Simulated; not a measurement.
**Li2Nb2O7 (charge −2): single-point calculation**

- system: Li2Nb2O7 (defect cell, 11 atoms in the cell, total charge −2)
- method: DFT PBE, scalar-relativistic, plane waves, PAW, PAW set soft_1, no spin polarisation

The structure derives from an entry of the Crystallography Open Database. Figures and captions count atoms from 1; the log counts them from 0 in places.

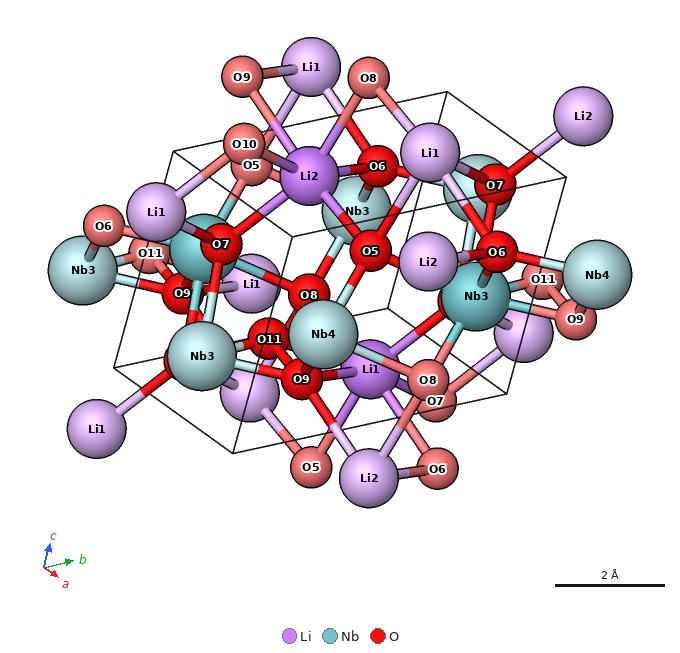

Fig. 1: The structure (ball-and-stick view of the reduced cell, seen slightly off an axis; neighbours outside the cell are drawn fainter; atoms are numbered from 1 in the order of the input).

## Summary

```json
{"quantity": "outcome", "value": "converged"}
{"quantity": "electrons treated", "value": "76"}
{"quantity": "free energy", "value": "−13463.6259 eV"}
{"quantity": "Fermi energy", "value": "11.703 eV"}
{"quantity": "gap on the k-point mesh", "value": "none (metallic)"}
{"quantity": "pressure", "value": "33.98 GPa"}
{"quantity": "largest force (length of the vector)", "value": "21.474 eV/Å"}
{"quantity": "hardware", "value": "4 threads of Intel Xeon (Granite Rapids), 32 GiB of memory available, shared host"}
{"quantity": "wall time", "value": "11 s (CPU time 42 s)"}
{"quantity": "peak memory", "value": "0.79 GiB"}
```

## Input
```yaml
crystal:
  lattice:
    - [2.6226451508, 1.5141848838, 4.8178547354]
    - [-2.6226451508, 1.5141848838, 4.8178547354]
    - [0.0, -3.0283697676, 4.8178547354]
  atoms:
    - { symbol: Li, position: [0.3570271759, 0.3570271759, 0.3570271759] }
    - { symbol: Li, position: [0.6429728241, 0.6429728241, 0.6429728241] }
    - { symbol: Nb, position: [0.1441762408, 0.1441762408, 0.1441762408] }
    - { symbol: Nb, position: [0.8558237592, 0.8558237592, 0.8558237592] }
    - { symbol: O, position: [0.5625415215, 0.9559794344, 0.2132539458] }
    - { symbol: O, position: [0.2132539458, 0.5625415215, 0.9559794344] }
    - { symbol: O, position: [0.9559794344, 0.2132539458, 0.5625415215] }
    - { symbol: O, position: [0.4374584785, 0.0440205656, 0.7867460542] }
    - { symbol: O, position: [0.7867460542, 0.4374584785, 0.0440205656] }
    - { symbol: O, position: [0.0440205656, 0.7867460542, 0.4374584785] }
    - { symbol: O, position: [-0.2046840529, 1.2047081024, 0.3401034027] }
total_charge: -2
basis:
  ecutwfc: 420
kpoints:
  mp_grid: { grid: [6, 6, 6] }
hamiltonian:
  xc: pbe
  pseudopotentials: { kind: paw, paw: { folder: soft_1 } }
scf:
  occupations: { method: gaussian, width: 0.05 }
output:
  forces: true
  stress: true
  eigenvalues: true
  write_density: true
  write_potential: true
  elf: true
  volumetric_format: npy
```

Run as:
```bash
dft run input.yaml --threads 4 --pin off --max-ram 8192MiB --backend cpu --events-out ev --progress --plain --runs-dir out
```

## Output
```
Engine: dft, x86_64-unknown-linux-gnu
Pseudopotentials: kind: paw
Pseudopotential: Li, paw, valence charge 3, recommended cutoff 420 eV (normal), [file]
Pseudopotential: Nb, paw, valence charge 13, recommended cutoff 420 eV (normal), [file]
Pseudopotential: O, paw, valence charge 6, recommended cutoff 420 eV (normal), [file]
Functional definition: PBE
  parameter kappa = 0.804
  parameter beta = 0.06672455060314922
  exchange = pbe_x(kappa = kappa, mu = beta*pi^2/3)
  correlation = pbe_c(beta = beta)
Crystal: 11 atoms, lattice volume = 114.795 Å³
Basis set: ecut = 420 eV, 2237 PW (Γ), exchange–correlation on 80×80×80 points (8 copies of the dense FFT grid, shifted against one another)
Bands: 49, of which v1, the nominal top of the filled ones, is band 38 counted from 1 (37 counted from 0)
Symmetry: 1 space group operations
Space group: P1 (ITA 1), of the structure as read, at distance tolerance 4.9e-5 Å
k-points: 112 of 216 (time reversal used)
Non-local potential: Li, projectors of the file, l = 0: 3, l = 1: 2, l = 2: 1
Non-local potential: Nb, projectors of the file, l = 0: 3, l = 1: 2, l = 2: 2, l = 3: 1
Non-local potential: O, projectors of the file, l = 0: 2, l = 1: 2, l = 2: 1
PAW form: soft (Blöchl's): semilocal exchange-correlation on the pseudo side does not see the compensation charge
PAW one-centre angular grid: Li, 110 points (default); XC on 96 Gauss nodes
PAW one-centre angular grid: Nb, 590 points (default); XC on 64 Gauss nodes
PAW one-centre angular grid: O, 110 points (default); XC on 64 Gauss nodes
Initial density: superposition of atomic densities (chi_scale 0.1, normalization cell, long waves kept (reshape's long-wave potential 0.04 eV rms))
Initial wavefunctions: pseudopotential atomic-orbital guess
Functional: x = pbe(κ = 0.804, μ = 0.2195149727645171), c = pbe(β = 0.06672455060314922)
SCF iter   1: F=—  HF=-13465.234633 eV  |F-HF|=—  |Δ(HF+E_count)|=         —  Δρ=8.29e-2  dr2=9.31e0  ethr=3.10e-3  ⟨swp⟩=6.0  Hψ=22615  notcnv=0  defer=15
preconditioner: auto → Kerker (q_TF=auto, 2.547 Å⁻¹)  [metal: Δε(μ)=0.004 eV  Ē_g=13.093 eV  σ=0.050 eV  W_gap=0.05  n_scr=26 (ndim 8)  ℏωp=25.9 eV  f_vac=0.000  D(μ)=3.45/eV (n_scr^D=20)]
SCF iter   2: F=—  HF=-13464.198687 eV  |F-HF|=—  |Δ(HF+E_count)|=    1.04e0  Δρ=4.31e-2  dr2=3.02e0  ethr=3.10e-3  ⟨swp⟩=3.4  Hψ=10140  notcnv=0  defer=560
SCF iter   3: F=—  HF=-13463.687901 eV  |F-HF|=—  |Δ(HF+E_count)|=   5.11e-1  Δρ=1.17e-2  dr2=2.62e-1  ethr=3.10e-3  ⟨swp⟩=2.7  Hψ=7885  notcnv=0  defer=560
SCF iter   4: F=—  HF=-13463.631114 eV  |F-HF|=—  |Δ(HF+E_count)|=   5.68e-2  Δρ=4.63e-3  dr2=4.34e-2  ethr=3.45e-4  ⟨swp⟩=3.2  Hψ=10185  notcnv=0  defer=620
SCF iter   5: F=—  HF=-13463.626339 eV  |F-HF|=—  |Δ(HF+E_count)|=   4.78e-3  Δρ=2.18e-3  dr2=7.63e-3  ethr=5.71e-5  ⟨swp⟩=2.5  Hψ=7792  notcnv=0  defer=620
SCF iter   6: F=—  HF=-13463.625784 eV  |F-HF|=—  |Δ(HF+E_count)|=   5.54e-4  Δρ=6.27e-4  dr2=8.26e-4  ethr=1.00e-5  ⟨swp⟩=2.1  Hψ=7262  notcnv=0  defer=620
SCF iter   7: F=—  HF=-13463.625891 eV  |F-HF|=—  |Δ(HF+E_count)|=   1.06e-4  Δρ=1.98e-4  dr2=5.78e-5  ethr=1.09e-6  ⟨swp⟩=2.0  Hψ=7100  notcnv=0  defer=620
SCF iter   8: F=—  HF=-13463.625910 eV  |F-HF|=—  |Δ(HF+E_count)|=   1.90e-5  Δρ=6.62e-5  dr2=9.34e-6  ethr=7.61e-8  ⟨swp⟩=2.0  Hψ=7274  notcnv=0  defer=620
SCF iter   9: F=—  HF=-13463.625911 eV  |F-HF|=—  |Δ(HF+E_count)|=   1.41e-6  Δρ=2.17e-5  dr2=1.06e-6  ethr=1.23e-8  ⟨swp⟩=2.0  Hψ=7103  notcnv=0  defer=620
SCF iter  10: F=—  HF=-13463.625911 eV  |F-HF|=—  |Δ(HF+E_count)|=   2.99e-7  Δρ=8.64e-6  dr2=1.66e-7  ethr=1.40e-9  ⟨swp⟩=2.0  Hψ=7096  notcnv=0  defer=620
SCF iter  11: F=-13463.625911 eV  HF=-13463.625911 eV  |F-HF|=2.84e-9  |Δ(HF+E_count)|=   3.74e-8  Δρ=3.34e-6  dr2=2.64e-8  ethr=1.32e-10  ⟨swp⟩=16.1  Hψ=37361  notcnv=0
SCF 1 converged in 11 iterations: F = -13463.625911 eV  dr2 = 2.64e-8
  greatest PAW one-centre occupation: 1.000 electrons in one spin orbital (limit 2), on the Li atom at site 0 (counted from 0), in its partial waves of l = 0
```

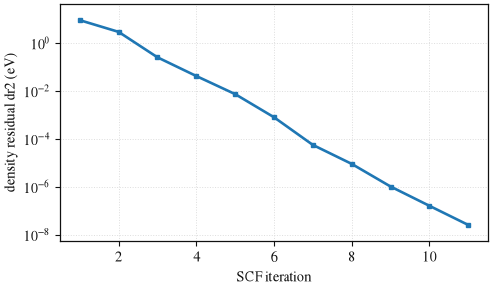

Fig. 2: Convergence of the self-consistent field: density residual dr2 against the SCF iteration. The residual falls at every step.

```
SCF converged after 11 iterations
Free energy (F): -13463.625911 eV
Harris-Foulkes:  -13463.625911 eV  (|F-HF|=2.84e-9)
Internal energy: -13463.622547 eV  (E = F + TS)
E sigma→0 (E₀):  -13463.624229 eV
Entropy (-TS):   -0.003364 eV (-0.306 meV/atom)
Fermi energy:    11.702968 eV
--- Per-component energies (eV) ---
  E_band       = -505.214833
  E_kinetic    = 2036.429811
  E_local      = -5343.362559  (includes V_loc(G=0)·N_el)
  E_nonlocal   = 524.764440
  E_hartree    = 1980.948057
  E_xc         = -879.314411
  E_vxc        = -1101.675034  (∫ρ·V_xc dr)
  E_paw        = -7358.764979  (= ΣΔE_a)
  E_vpaw       = -583.270300  (= ΣTr[D̂ρ^β])
  E_aug_tail   = 0.006081  (compensation charges beyond the density's cutoff)
  E_ewald      = -4424.328987
  E_smearing   = -0.003364  (= −TS)
  E_closure    = 0.000000  (closes the sum)
  E_deformation_potential = -34.114195  (in the stress; not in F)
  Σ components = -13463.625911   (vs F -13463.625911, Δ=0.00e0)
--- Forces (eV/Å), atoms counted from 1 ---
  atom   1  Li    -0.19747606    -0.41686928    -0.16975526
  atom   2  Li    -0.01906631     0.22640574     0.16426882
  atom   3  Nb    12.89180643     9.38440178     8.40910492
  atom   4  Nb     0.13509113     0.91384229    -2.28786859
  atom   5  O     -0.69784341    -1.76292029     0.96516892
  atom   6  O      1.29847875     0.69423498     1.14385835
  atom   7  O     -0.22331940     0.31482457     6.02896245
  atom   8  O      0.54110667    -0.05555017    -1.79036299
  atom   9  O     -8.31052747     9.53967604    -3.46097354
  atom  10  O      7.84343137    -3.23179963    -2.54371652
  atom  11  O    -13.26169344   -15.60628018    -6.45866025
  max |Σ_I F_I| component: 3.41e-5 eV/Å
--- Stress (GPa, compression-positive) ---
       44.327817       1.666247       9.718618
        1.666244      44.601282       1.588309
        9.718613       1.588306      13.018612
  P = ⅓ Tr σ = 33.9826 GPa (339.826 kbar)
--- Band table (eV; the first three rows and the last of 112) ---
  k-point 0: bands = ["-45.9278", "-45.5359", "-36.7003", "-36.5583", "-24.4999", "-22.4345", "-22.1821", "-21.9202", "-21.8186", "-21.6091", "-13.1550", "-9.5702", "-8.7523", "-8.5463", "-8.2720", "-8.0716", "-6.9660", "0.4993", "0.9823", "2.1269", "3.2583", "3.8959", "3.9950", "4.0444", "4.1491", "4.6198", "4.8295", "5.3411", "5.8216", "5.9280", "6.1424", "6.3088", "6.4766", "6.8039", "7.0531", "7.5656", "8.7662", "11.5786", "11.9856", "12.3103", "12.5086", "12.6700", "13.6682", "13.8122", "15.2006", "15.7710", "15.9906", "16.5408", "16.9778"]
  k-point 1: bands = ["-45.9267", "-45.5371", "-36.7002", "-36.5583", "-24.5020", "-22.4335", "-22.1711", "-21.9266", "-21.8288", "-21.6048", "-13.1266", "-9.5284", "-8.7654", "-8.6220", "-8.2181", "-8.0966", "-6.9839", "0.3531", "1.0389", "2.1052", "3.3408", "3.6508", "3.9468", "4.0536", "4.4142", "4.7310", "4.9726", "5.2364", "5.6538", "5.9163", "6.1397", "6.3737", "6.5734", "6.8291", "7.0947", "7.4469", "8.7725", "11.5662", "12.0198", "12.2063", "12.5403", "12.7297", "13.6048", "14.0692", "15.1378", "15.6413", "15.9924", "16.4185", "17.1932"]
  k-point 2: bands = ["-45.9244", "-45.5395", "-36.7002", "-36.5584", "-24.5064", "-22.4291", "-22.1447", "-21.9713", "-21.8160", "-21.6041", "-13.0712", "-9.3754", "-8.7764", "-8.7472", "-8.3971", "-8.0225", "-6.9583", "0.0808", "1.0929", "2.1025", "3.4140", "3.5947", "3.9917", "4.1716", "4.4272", "4.7693", "4.9229", "5.2488", "5.6723", "5.8999", "6.3070", "6.4512", "6.5638", "6.7904", "7.1204", "7.3014", "8.8027", "11.6342", "11.9283", "12.0844", "12.5122", "12.8751", "13.6194", "14.3668", "14.9906", "15.5623", "16.0949", "16.2432", "17.3843"]
  k-point 111: bands = ["-45.9277", "-45.5359", "-36.7003", "-36.5583", "-24.5008", "-22.4363", "-22.1830", "-21.9259", "-21.8176", "-21.6046", "-13.1258", "-9.4795", "-8.7938", "-8.5384", "-8.3871", "-8.0753", "-6.9437", "0.4714", "1.2524", "2.2118", "3.4655", "3.6064", "3.8348", "4.1637", "4.3292", "4.4844", "4.6520", "5.0875", "5.3529", "5.9718", "6.1565", "6.4256", "6.5158", "6.7061", "6.9645", "7.5448", "8.9144", "11.5256", "12.1492", "12.4142", "12.5833", "12.6930", "13.8489", "14.8955", "15.2549", "15.7159", "15.8299", "16.2769", "16.4665"]
```

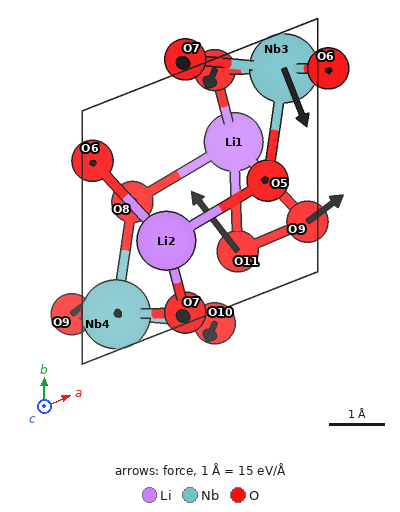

Fig. 3: Forces on the atoms as black arrows (ball-and-stick view of the reduced cell, along the c axis; atoms are numbered from 1 in the order of the input); the smallest are left out. The largest act on O11 (21.47 eV/Å); Nb3 (18.03 eV/Å); O9 (13.12 eV/Å); O10 (8.86 eV/Å). The geometry is not a stationary point of this energy.

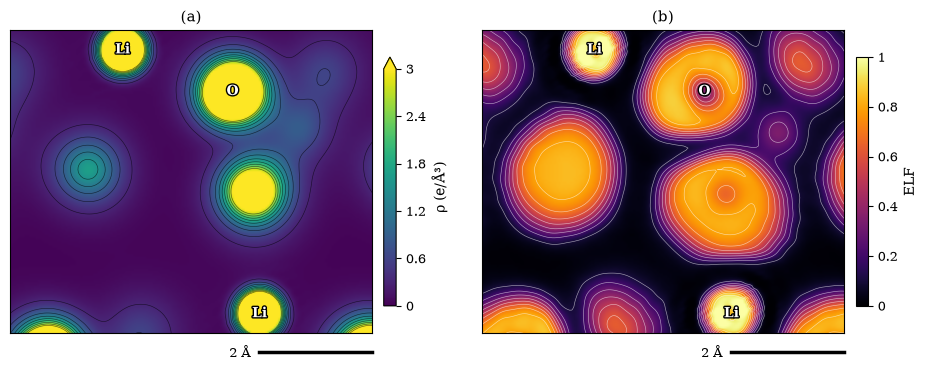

Fig. 4: (a) valence pseudo-density; (b) electron localisation function on the (001) plane of the calculation cell. Li–O (2.08 Å): ρ is about 0.26 e/Å³ halfway; the ELF is about 0.40 at the midpoint; no shared pair; the contact is polar. Away from the nuclei the density in this plane falls to 0.03 e/Å³ at its lowest. The strong features right at Li lie inside the PAW spheres (semicore, d or f shells) and say nothing about bonding. Core electrons are frozen (PAW), so the fields are smoothed inside the atomic spheres.

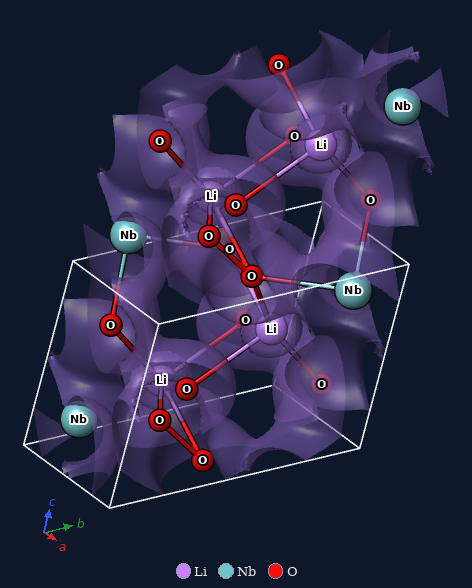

Fig. 5: Isosurface of the valence charge density (pseudo) at 0.3 e/Å³ (purple), seen slightly off an axis. Sticks mark near contacts. The outline is the calculation cell. At this value the density is joined into sheets; it holds about 90 % of the electrons treated as valence (semicore included). It is pinched off along the Li–O (2.08 Å) and Li–O (2.17 Å) contacts. On the grid the lowest density along these lines, outside the cores, is 2 e/Å³ (O–O, 1.43 Å), 2.7 e/Å³ (Nb–O, 1.55 Å), 0.19 e/Å³ (Li–O, 2.08 Å) and 0.15 e/Å³ (Li–O, 2.17 Å).

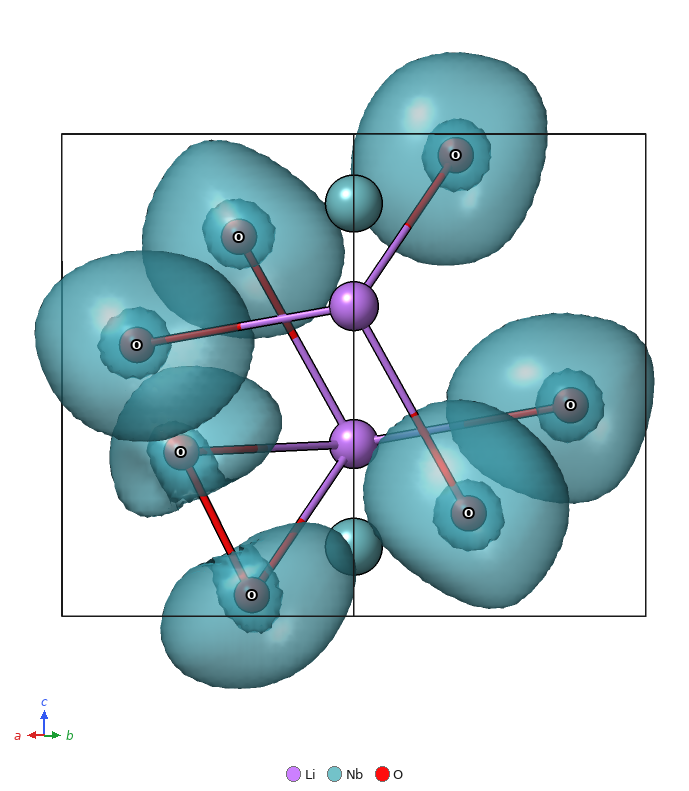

Fig. 6: Isosurface of the ELF at 0.65 (cyan), seen along [110]. Core shells and regions of very low density are left out. Sticks mark near contacts. The outline is the calculation cell. Along the contacts the grid gives the following. O–O (1.43 Å): the ELF peaks at about 0.60 between the atoms. Nb–O (1.55 Å): the ELF peaks at about 0.75 in the valence shell of O, 0.5 Å from its nucleus, and drops to about 0.45 between the two atoms.
